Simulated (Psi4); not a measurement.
**BrCl (SMILES ClBr) at TPSSh/def2-TZVPPD**

Aim: the vertical electron affinity of BrCl at TPSSh/def2-TZVPPD, from 2 runs. 

The calculation is run with Psi4 1.11.

2 further runs of the same task are left out: 2 set aside as unsound or not needed.

**What was measured.**

NIST CCCBDB quotes, for the gas: dipole moment 0.52 D.

The runs below are set against these values where they give the same quantity.

## 1. The structure to begin with

BrCl: 2 atoms, total charge 0, spin state singlet. As SMILES, `ClBr`. The bond length is the measured one.

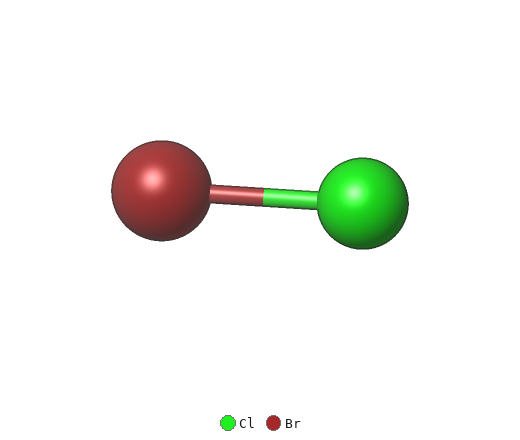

The structure, seen from a chosen angle (chlorine green, bromine red).

## 2. A single-point energy at TPSSh/def2-TZVPPD

Contents of brcl.json:

```json
{
  "schema_name": "qcschema_input",
  "schema_version": 1,
  "molecule": {
    "schema_name": "qcschema_molecule",
    "schema_version": 2,
    "symbols": ["Cl", "Br"],
    "geometry": [0.0, 0.0, 0.0, 0.0, 0.0, 4.03657783],
    "molecular_charge": 0,
    "molecular_multiplicity": 1,
    "fix_symmetry": "c1",
    "fix_com": true,
    "fix_orientation": true
  },
  "driver": "energy",
  "model": {
    "method": "tpssh",
    "basis": "def2-TZVPPD"
  },
  "keywords": {
    "puream": true,
    "e_convergence": 1e-09,
    "d_convergence": 1e-08,
    "scf_type": "pk",
    "dft_radial_points": 99,
    "dft_spherical_points": 590,
    "scf_properties": ["MULLIKEN_CHARGES", "QUADRUPOLE", "WIBERG_LOWDIN_INDICES"]
  }
}
```

Launch:

```bash
psi4 --qcschema brcl.json -n 1 --memory 1600MB
```

stdout (excerpt; [...] marks lines left out):

```text
[...]
  Running in c1 symmetry.
[...]
  Nuclear repulsion =  147.402087872042841
[...]
  Multiplicity = 1
[...]
  Nalpha       = 26
  Nbeta        = 26
[...]
    Number of basis functions: 108
[...]
   @RKS iter   1: -3033.96934482626421   -1.18676e+00   1.41206e-02 DIIS/ADIIS
[...]
   @RKS iter  11: -3034.27822085160915   -2.72848e-12   1.14992e-09 DIIS
[...]
    Orbital Energies [Eh]
    ---------------------
    Doubly Occupied:
       1A   -482.609988     2A   -101.420910     3A    -62.322626
       4A    -56.111047     5A    -56.104740     6A    -56.104740
       7A     -9.420275     8A     -8.668508     9A     -7.171281
      10A     -7.157634    11A     -7.157634    12A     -6.495399
      13A     -6.476040    14A     -6.476040    15A     -2.617239
      16A     -2.612156    17A     -2.612156    18A     -2.597322
      19A     -2.597322    20A     -0.874270    21A     -0.730066
      22A     -0.440622    23A     -0.375273    24A     -0.375273
      25A     -0.283156    26A     -0.283156
[...]
  @RKS Final Energy: -3034.27822085160915
   => Energetics <=
    Nuclear Repulsion Energy =            147.4020878720428414
    One-Electron Energy =               -4510.1320699070402043
    Two-Electron Energy =                1436.2139914502472493
    DFT Exchange-Correlation Energy =    -107.7622302668595893
    Empirical Dispersion Energy =           0.0000000000000000
    VV10 Nonlocal Energy =                  0.0000000000000000
    Total Energy =                      -3034.2782208516096034
[...]
 Multipole Moments:
 ------------------------------------------------------------------------------------
     Multipole            Electronic (a.u.)      Nuclear  (a.u.)        Total (a.u.)
 ------------------------------------------------------------------------------------
 L = 1.  Multiply by 2.5417464519 to convert [e a0] to [Debye]
 Dipole X            :          0.0000000            0.0000000            0.0000000
 Dipole Y            :          0.0000000            0.0000000            0.0000000
 Dipole Z            :       -141.1088330          141.2802240            0.1713910
 Magnitude           :                                                    0.1713910
 L = 2.  Multiply by 1.3450342976 to convert [e a0^2] to [Debye ang]
 Quadrupole XX       :        -23.1713085            0.0000000          -23.1713085
 Quadrupole XY       :          0.0000000            0.0000000            0.0000000
[...]
  Mulliken Charges: (a.u.)
   Center  Symbol    Alpha    Beta     Spin     Total
       1    CL     8.53854  8.53854  0.00000 -0.07707
       2    BR    17.46146 17.46146  0.00000  0.07707
   Total alpha = 26.00000, Total beta = 26.00000, Total charge = -0.00000
  Wiberg Bond Indices using Orthogonal Lowdin Orbitals:
[...]
```

The result, in JSON:

```text
{
 "driver": "energy",
 "model": {
  "method": "tpssh",
  "basis": "def2-TZVPPD"
 },
 "success": true,
 "return_result": -3034.278220851609,
 "properties": {
  "calcinfo_nbasis": 108,
  "calcinfo_nmo": 108,
  "calcinfo_nalpha": 26,
  "calcinfo_nbeta": 26,
  "calcinfo_natom": 2,
  "nuclear_repulsion_energy": 147.40208787204284,
  "return_energy": -3034.278220851609,
  "scf_one_electron_energy": -4510.13206990704,
  "scf_two_electron_energy": 1436.2139914502472,
  "scf_xc_energy": -107.76223026685959,
  "scf_dipole_moment": [1.699089367918741e-10, 5.227436217203846e-11, 0.17139100605038493],
  "scf_total_energy": -3034.278220851609,
  "scf_iterations": 11
 }
}
```

Run time: 24 s. Hardware: 1 thread of AMD EPYC 7R43 (Zen 3), shared host; peak memory 0.6 GiB.

## 3. The doublet anion: energy and gradient at UTPSSh/def2-TZVPPD

Contents of brcl.py:

```python
import psi4

psi4.set_memory('1600 MB')
psi4.set_num_threads(1)
psi4.core.set_output_file('output.dat', False)

molecule = psi4.geometry("""
-1 2
Cl
Br 1 2.136065
symmetry c1
""")

psi4.set_options({
    'basis': 'def2-TZVPPD',
    'reference': 'uks',
    'puream': True,
    'e_convergence': 1e-09,
    'd_convergence': 1e-08,
    'scf_type': 'pk',
    'dft_radial_points': 99,
    'dft_spherical_points': 590,
    'maxiter': 100,
})

e = psi4.gradient("tpssh", molecule=molecule)
print('gradient / Eh bohr^-1')
print(e.np.round(6))
for k, v in sorted(psi4.core.scalar_variables().items()):
    print(f'{k:45s} {v:18.10f}')
```

Launch:

```bash
python brcl.py
```

output.dat (excerpt; [...] marks lines left out):

```text
[...]
  Running in c1 symmetry.
[...]
  Nuclear repulsion =  147.402087646513593
[...]
  Multiplicity = 2
[...]
  Nalpha       = 27
  Nbeta        = 26
[...]
    Number of basis functions: 108
[...]
   @UKS iter   1: -3033.87057017264124   -1.08798e+00   1.51570e-02 DIIS/ADIIS
[...]
   @UKS iter  12: -3034.32108304611256   -3.45608e-11   5.35566e-09 DIIS
[...]
   @S^2 Observed:                7.523113588E-01
[...]
  @UKS Final Energy: -3034.32108304611256
   => Energetics <=
    Nuclear Repulsion Energy =            147.4020876465135927
    One-Electron Energy =               -4523.9555726233584210
    Two-Electron Energy =                1450.2476810680188919
    DFT Exchange-Correlation Energy =    -108.0152791372866687
    Empirical Dispersion Energy =           0.0000000000000000
    VV10 Nonlocal Energy =                  0.0000000000000000
    Total Energy =                      -3034.3210830461121077
[...]
 Multipole Moments:
 ------------------------------------------------------------------------------------
     Multipole            Electronic (a.u.)      Nuclear  (a.u.)        Total (a.u.)
 ------------------------------------------------------------------------------------
 L = 1.  Multiply by 2.5417464519 to convert [e a0] to [Debye]
 Dipole X            :         -0.0000000            0.0000000           -0.0000000
 Dipole Y            :         -0.0000000            0.0000000           -0.0000000
 Dipole Z            :          4.6813004           -4.1717849            0.5095155
 Magnitude           :                                                    0.5095155
[...]
  -Total Gradient:
     Atom            X                  Y                   Z
    ------   -----------------  -----------------  -----------------
       1        0.000000000001     0.000000000000     0.127822560576
       2        0.000000000004    -0.000000000002    -0.127830009328
[...]
```

On the terminal:

```text
gradient / Eh bohr^-1
[[ 0.        0.        0.127823]
 [ 0.       -0.       -0.12783 ]]
CURRENT ENERGY                                  -3034.3210830461
CURRENT REFERENCE ENERGY                        -3034.3210830461
DD SOLVATION ENERGY                                 0.0000000000
DFT FUNCTIONAL TOTAL ENERGY                     -3034.3210830461
DFT TOTAL ENERGY                                -3034.3210830461
DFT VV10 ENERGY                                     0.0000000000
DFT XC ENERGY                                    -108.0152791373
GRID ELECTRONS ALPHA                               26.9999998005
GRID ELECTRONS BETA                                25.9999997964
GRID ELECTRONS TOTAL                               52.9999995969
NUCLEAR REPULSION ENERGY                          147.4020876465
ONE-ELECTRON ENERGY                             -4523.9555726234
PCM POLARIZATION ENERGY                             0.0000000000
PE ENERGY                                           0.0000000000
SCF ITERATION ENERGY                            -3034.3210830461
SCF ITERATIONS                                     12.0000000000
SCF TOTAL ENERGY                                -3034.3210830461
TWO-ELECTRON ENERGY                              1450.2476810680
XC GRID RADIAL POINTS                              99.0000000000
XC GRID SPHERICAL POINTS                          590.0000000000
XC GRID TOTAL POINTS                           113686.0000000000
```

It took 62 s on 1 thread of AMD EPYC 7R43 (Zen 3), shared host; peak memory 0.58 GiB.

## 4. Summary of results

Level: TPSSh/def2-TZVPPD.

```
                                         quantity           value
                       singlet BrCl: total energy  -3034.27822 Eh
                      singlet BrCl: dipole moment          0.44 D
                        singlet BrCl: HOMO energy        -7.71 eV
                        singlet BrCl: LUMO energy        -3.93 eV
                      singlet BrCl: HOMO–LUMO gap         3.78 eV
                      doublet anion: total energy  -3034.32108 Eh
doublet anion: HOMO energy (highest over α and β)         1.39 eV
 doublet anion: LUMO energy (lowest over α and β)         2.96 eV
                              doublet anion: ⟨S²⟩           0.752
          doublet anion: largest force on an atom      6.573 eV/Å
vertical electron affinity (to the doublet anion)        1.166 eV
```

What this shows: At fixed nuclei the extra electron is bound by 1.17 eV (113 kJ/mol). At TPSSh/def2-TZVPPD: The measured dipole moment is 0.52 D (NIST CCCBDB); the computed value is 0.08 D (16 %) too low. The HOMO (doublet anion) lies at positive energy, 1.39 eV; only total energies tell whether the electron is bound.
